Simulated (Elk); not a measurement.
## Collinear magnetic orders of HoBi with Elk

A self-consistent run ends on one state, which hangs on the start. Several orders of HoBi are started in Elk and their energies compared.

Method: PBE with U = 6.00 eV on Ho f; all-electron APW+lo, Dirac cores, scalar-relativistic bands, in Elk 11.2.3 (patched build).

### Step 1. The starting structure

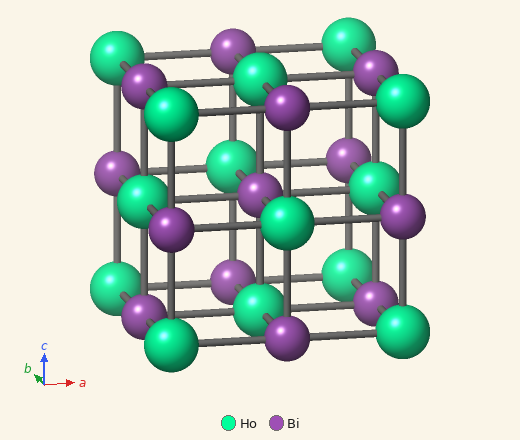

The starting structure, seen slightly off an axis (holmium green, bismuth purple). This picture shows the conventional cell, with its axes. Some periodic images of atoms are drawn too.

### Step 2. Run 1 (ferro +)

Parallel moments need no larger cell; this start tests for a ferromagnetic state only. A Hubbard term is added for the open shell, at a value in common use.

The last three numbers of an atom's line are a seed field in its sphere. It points against the wanted moment and shrinks by the factor reducebf each loop.

elk.in reads:

```
tasks
  0

xctype
  20

rgkmax
  7.0

nempty
  8

swidth
  0.005512

reducebf
  0.6

epsengy
  1e-05

maxscl
  100

lmaxi
  3

spinpol
  .true.

sppath
  './'

avec
  0.00000000000 5.88460715208 5.88460715208
  5.88460715208 0.00000000000 5.88460715208
  5.88460715208 5.88460715208 0.00000000000

atoms
  2
  'Ho.in'
  1
  0.0000000000 0.0000000000 0.0000000000   0.000000 0.000000 -0.400000
  'Bi.in'
  1
  0.5000000000 0.5000000000 0.5000000000   0.000000 0.000000 0.000000

ngridk
  10 10 10

dft+u
  1 1
  1 3 0.220496 0.000000
```

Run with:

```sh
$ OMP_NUM_THREADS=4 elk
```

Numbers of over 12 decimals in the logs are rounded to 6 here.

Log:

```text
Warning(init1): few empty states an atom for a second variation :    8.000000000
 they are its basis, with spin, DFT+U, afieldc (12 by default), in Hartree-Fock and RDMFT; 30 and more for pressures
Warning(gndstate): core states of species 2 leak from the muffin-tin :   0.6986843251E-03
Warning(gndstate): forces or DFT+U at lmaxo under 8 : 6
  [figures from our tests cut]: type lmaxo 8 and lmaxapw 10

--- INFO.OUT ---
┌─────────────────────────┐
│ Elk code version 11.2.3 │
└─────────────────────────┘

All units are atomic (Hartree, Bohr, etc.)

┌─────────────────────────────────────────────────┐
│ Ground-state run starting from atomic densities │
└─────────────────────────────────────────────────┘

Lattice vectors :
   0.000000000       5.884607152       5.884607152
   5.884607152       0.000000000       5.884607152
   5.884607152       5.884607152       0.000000000

Reciprocal lattice vectors :
 -0.5338661651      0.5338661651      0.5338661651
  0.5338661651     -0.5338661651      0.5338661651
  0.5338661651      0.5338661651     -0.5338661651

Unit cell volume      :    407.5514302
Brillouin zone volume :   0.6086353650

Muffin-tin inner radius fraction :   0.1000000000E-01

Nuclei treated as point charges

Species : 1 (Ho)
 parameters loaded from : Ho.in
 name : holmium
 nuclear charge    :   -67.00000000
 electronic charge :    67.00000000
 atomic mass :    300649.5814
 muffin-tin radius :    2.800000000
 number of radial points in muffin-tin :   1393
 inner part over the whole radius :   0.9927969598E-02
 number on inner part of muffin-tin    :    998
 approximate nuclear radius :   0.9754464560E-04
 number of mesh points to nuclear radius :    514
 atomic positions (lattice), magnetic fields (Cartesian) :
  1 :   0.00000000  0.00000000  0.00000000    0.00000000  0.00000000 -0.40000000

Species : 2 (Bi)
 parameters loaded from : Bi.in
 name : bismuth
 nuclear charge    :   -83.00000000
 electronic charge :    83.00000000
 atomic mass :    380947.9285
 muffin-tin radius :    2.800000000
 number of radial points in muffin-tin :   1393
 inner part over the whole radius :   0.9976520004E-02
 number on inner part of muffin-tin    :   1001
 approximate nuclear radius :   0.1052171418E-03
 number of mesh points to nuclear radius :    526
 atomic positions (lattice), magnetic fields (Cartesian) :
  1 :   0.50000000  0.50000000  0.50000000    0.00000000  0.00000000  0.00000000

Total number of atoms per unit cell :    2
Total muffin-tin volume :    183.9046452
 ratio of muffin-tin to unit cell volume :   0.4512427918

Spin treatment :
 spin-polarised
 global magnetic field (Cartesian) :    0.000000000       0.000000000       0.000000000
 collinear magnetisation in z-direction

Number of Bravais lattice symmetries :   48
Number of crystal symmetries         :   48
Crystal has inversion symmetry
Real symmetric eigensolver will be used

k-point grid :     10    10    10
k-point offset :    0.000000000       0.000000000       0.000000000
k-point set is reduced with full crystal symmetry group
Total number of k-points :       47

Muffin-tin radius times maximum |G+k| :    7.000000000
 using average radius
Maximum |G+k| for APW functions       :    2.500000000
Maximum (1/2)|G+k|²                   :    3.125000000
Maximum |G| for potential and density :    12.00000000
Constant for pseudocharge density :    8
 order of it for each species :   15  15
 order of it for pair densities of each species (exact exchange by exxq0 0: 15) :   10  10
Radial integration step length :    1

G-vector grid sizes :     32    32    32
Number of G-vectors :    11935

Maximum angular momentum used for
 APW functions            :    8
 outer part of muffin-tin :    6
 inner part of muffin-tin :    3

Total nuclear charge    :   -150.0000000
Total core charge       :    114.0000000
Total valence charge    :    36.00000000
Total excess charge     :    0.000000000
Total electronic charge :    150.0000000

Effective Wigner radius, rₛ :   0.8656337573

Number of empty states         :     16
Total number of valence states :     70
Total number of core states    :    114

Third-order local-orbitals added for an l without core states : T
Total number of local-orbitals :     49

Exchange-correlation functional :     20     0     0
 Perdew-Burke-Ernzerhof, Phys. Rev. Lett. 77, 3865 (1996)
 gradient requirement :    1
 generalised gradient approximation (GGA)

DFT+U calculation
 fully localised limit (FLL)
 see Phys. Rev. B 52, R5467 (1995)
 species : 1 (Ho), l = 3, U =   0.22049600, J =   0.00000000

Smearing type :    3
 Fermi-Dirac
Smearing width :   0.5512000000E-02
Effective electronic temperature (K) :    1740.551937

Mixing type :    3
 Broyden mixing, J. Phys. A: Math. Gen. 17, L317 (1984)

Kohn-Sham potential initialised from atomic data

┌──────────────────────────────┐
│ Self-consistent loop started │
└──────────────────────────────┘

┌─────────────────┐
│ Loop number : 1 │
└─────────────────┘

Energies :
 Fermi                       :     0.250534
 sum of occupied eigenvalues :     -21131.105712049
 electron kinetic            :      39061.590979506
 core electron kinetic       :      38676.994611562
 Coulomb                     :     -72600.796680412
 Coulomb potential           :     -59507.293998292
 nuclear-nuclear             :     -2731.1326039905
 electron-nuclear            :     -80282.050585566
 Hartree                     :      10412.386509145
 Madelung                    :     -42847.149681266
 xc potential                :     -684.78191521273
 xc effective B-field        :    -0.690206
 external B-field            :      0.000000
 exchange                    :     -656.26063336580
 correlation                 :     -8.959426
 DFT+U                       :     0.753107
 electron entropic           :    -0.62349330665513E-02
 total energy                :     -34203.678889039
 (external B-field energy excluded from total)

Density of states at Fermi energy :    61.66046211
 (states/Hartree/unit cell)

Estimated indirect band gap :   0.8587094694E-03
 from k-point 17 to k-point 22
Estimated direct band gap   :   0.2978856098E-02
 at k-point 22

Charges :
 core                        :    114.0000000
 valence                     :    36.00000000
 interstitial                :    4.976724543
 muffin-tins (core leakage)
  species : 1 (Ho)
   atom 1                    :    62.74835302     (  0.3659480882E-05)
  species : 2 (Bi)
   atom 1                    :    82.27492244     (  0.7188589098E-03)
 total in muffin-tins        :    145.0232755
 total calculated charge     :    149.9989283
 total charge                :    150.0000000
 error                       :   0.1071747937E-02

Moments :
 interstitial                :   0.2210852434
 muffin-tins
  species : 1 (Ho)
   atom 1                    :    7.186202427
  species : 2 (Bi)
   atom 1                    :   0.4696289399E-02
 total in muffin-tins        :    7.190898716
 total moment                :    7.411983960

┌─────────────────┐
│ Loop number : 2 │
└─────────────────┘

Energies :
 Fermi                       :     0.250264
 sum of occupied eigenvalues :     -21133.482623480
 electron kinetic            :      39062.463124486
 core electron kinetic       :      38676.723356557
 Coulomb                     :     -72603.606961045
 Coulomb potential           :     -59505.744343819
 nuclear-nuclear             :     -2731.1326039905
 electron-nuclear            :     -80289.194584803
 Hartree                     :      10416.720227749
 Madelung                    :     -42850.734789135
 xc potential                :     -689.55022511991
 xc effective B-field        :    -0.718052
 external B-field            :      0.000000
 exchange                    :     -656.40663523231
 correlation                 :     -8.959378
 DFT+U                       :     0.761317
 electron entropic           :    -0.62280938218551E-02
 total energy                :     -34205.754760995
 (external B-field energy excluded from total)

Density of states at Fermi energy :    62.51818130
 (states/Hartree/unit cell)

Estimated indirect band gap :   0.4597380540E-03
 from k-point 23 to k-point 22
Estimated direct band gap   :   0.6078495446E-03
 at k-point 23

Charges :
 core                        :    114.0000000
 valence                     :    36.00000000
 interstitial                :    4.940141660
 muffin-tins (core leakage)
  species : 1 (Ho)
   atom 1                    :    62.80671106     (  0.3531259779E-05)
  species : 2 (Bi)
   atom 1                    :    82.25314728     (  0.7195127161E-03)
 total in muffin-tins        :    145.0598583
 total calculated charge     :    149.9989170
 total charge                :    150.0000000
 error                       :   0.1082968166E-02

Moments :
 interstitial                :   0.2573643301
 muffin-tins
  species : 1 (Ho)
   atom 1                    :    7.320621221
  species : 2 (Bi)
   atom 1                    :   0.2061407045E-01
 total in muffin-tins        :    7.341235292
 total moment                :    7.598599622

RMS change in Kohn-Sham potential (target) :    4.407164122     (  0.1000000000E-05)
Absolute change in total energy (target)   :    2.075871956     (  0.1000000000E-04)

[... loops 3 to 32 left out ...]

┌──────────────────┐
│ Loop number : 33 │
└──────────────────┘

Energies :
 Fermi                       :     0.237356
 sum of occupied eigenvalues :     -21130.977442261
 electron kinetic            :      39141.486519440
 core electron kinetic       :      38678.469393698
 Coulomb                     :     -72682.085877713
 Coulomb potential           :     -59395.084427514
 nuclear-nuclear             :     -2731.1326039905
 electron-nuclear            :     -80556.305126472
 Hartree                     :      10605.351852749
 Madelung                    :     -42984.543663956
 xc potential                :     -877.08766686544
 xc effective B-field        :    -0.291867
 external B-field            :      0.000000
 exchange                    :     -661.58304504172
 correlation                 :     -9.031408
 DFT+U                       :      1.093561
 electron entropic           :    -0.17789265924570E-02
 total energy                :     -34210.122029731
 (external B-field energy excluded from total)

Density of states at Fermi energy :    13.54289232
 (states/Hartree/unit cell)

Estimated indirect band gap :   0.1258219869E-02
 from k-point 2 to k-point 23
Estimated direct band gap   :   0.2450867528E-02
 at k-point 7

Charges :
 core                        :    114.0000000
 valence                     :    36.00000000
 interstitial                :    3.349246568
 muffin-tins (core leakage)
  species : 1 (Ho)
   atom 1                    :    65.06571045     (  0.2717825375E-05)
  species : 2 (Bi)
   atom 1                    :    81.58504298     (  0.6986843246E-03)
 total in muffin-tins        :    146.6507534
 total calculated charge     :    149.9991648
 total charge                :    150.0000000
 error                       :   0.8351751888E-03

Moments :
 interstitial                :   0.2559834475E-01
 muffin-tins
  species : 1 (Ho)
   atom 1                    :    3.972457210
  species : 2 (Bi)
   atom 1                    :  -0.3051027478E-01
 total in muffin-tins        :    3.941946935
 total moment                :    3.967545280

RMS change in Kohn-Sham potential (target) :   0.8799557578E-07 (  0.1000000000E-05)
Absolute change in total energy (target)   :   0.4715766408E-05 (  0.1000000000E-04)

Convergence targets achieved

┌──────────────────┐
│ Loop number : 34 │
└──────────────────┘

Energies :
 Fermi                       :     0.237356
 sum of occupied eigenvalues :     -21130.977444021
 electron kinetic            :      39141.486521507
 core electron kinetic       :      38678.469392912
 Coulomb                     :     -72682.085880965
 Coulomb potential           :     -59395.084423594
 nuclear-nuclear             :     -2731.1326039905
 electron-nuclear            :     -80556.305136863
 Hartree                     :      10605.351859888
 Madelung                    :     -42984.543669168
 xc potential                :     -877.08767461572
 xc effective B-field        :    -0.291867
 external B-field            :      0.000000
 exchange                    :     -661.58304524698
 correlation                 :     -9.031408
 DFT+U                       :      1.093561
 electron entropic           :    -0.17789277468835E-02
 total energy                :     -34210.122031124
 (external B-field energy excluded from total)

Density of states at Fermi energy :    13.54290117
 (states/Hartree/unit cell)

Estimated indirect band gap :   0.1258221407E-02
 from k-point 2 to k-point 23
Estimated direct band gap   :   0.2450868063E-02
 at k-point 7

Charges :
 core                        :    114.0000000
 valence                     :    36.00000000
 interstitial                :    3.349246527
 muffin-tins (core leakage)
  species : 1 (Ho)
   atom 1                    :    65.06571054     (  0.2717826064E-05)
  species : 2 (Bi)
   atom 1                    :    81.58504293     (  0.6986843251E-03)
 total in muffin-tins        :    146.6507535
 total calculated charge     :    149.9991648
 total charge                :    150.0000000
 error                       :   0.8351751816E-03

Moments :
 interstitial                :   0.2559829408E-01
 muffin-tins
  species : 1 (Ho)
   atom 1                    :    3.972457127
  species : 2 (Bi)
   atom 1                    :  -0.3051019847E-01
 total in muffin-tins        :    3.941946929
 total moment                :    3.967545223

┌──────────────────────────────┐
│ Self-consistent loop stopped │
└──────────────────────────────┘

Warning : core states of species 2 leak from the muffin-tin :   0.6986843251E-03

Warning : forces or DFT+U at lmaxo under 8 : 6

Wrote STATE.OUT
```

It took 3 min on 4 threads of Arm Neoverse V1, shared host; peak memory 0.42 GiB.

Spin moment in the muffin-tin sphere by atom:

| atom | spin moment in the muffin-tin sphere (μB) |
| --- | --- |
| Ho1 | 3.97 |
| Bi2 | -0.03 |

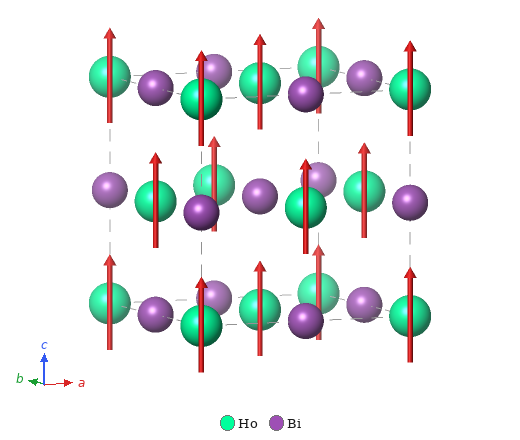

Spin moment in the muffin-tin sphere as arrows, the longest 3.97 μB. Up and down stand for the sign. Arrows give size and sign along the axis of quantisation, drawn up and down the page. Some periodic images of atoms are drawn too.

This step gave:

```yaml
density_of_states_at_the_fermi_level: 0.4977 states/eV/cell
moment_between_the_spheres: 0.02560 μB
magnetization: 3.968 μB
final_state: ferromagnetic
```

After 34 cycles the largest moment stands at 3.97 μB.

[end of part 1 of 2]

[Logs and program files are shortened in this print: banners, set-up blocks, solver, clock and traceback lines can be left out without a mark of their own.]

[Logs are printed without paths, hosts, clocks, repeated set-up lines and the standing remarks that a program may print on its own settings, such as how far it seeks lower states.]

[Hosts, paths, dates, database ids (printed as entryN), source tags and the programs' standing remarks are cut or masked in the printed files.]

[Where a cell is said to come from a database of computed structures, the database is the Materials Project.]
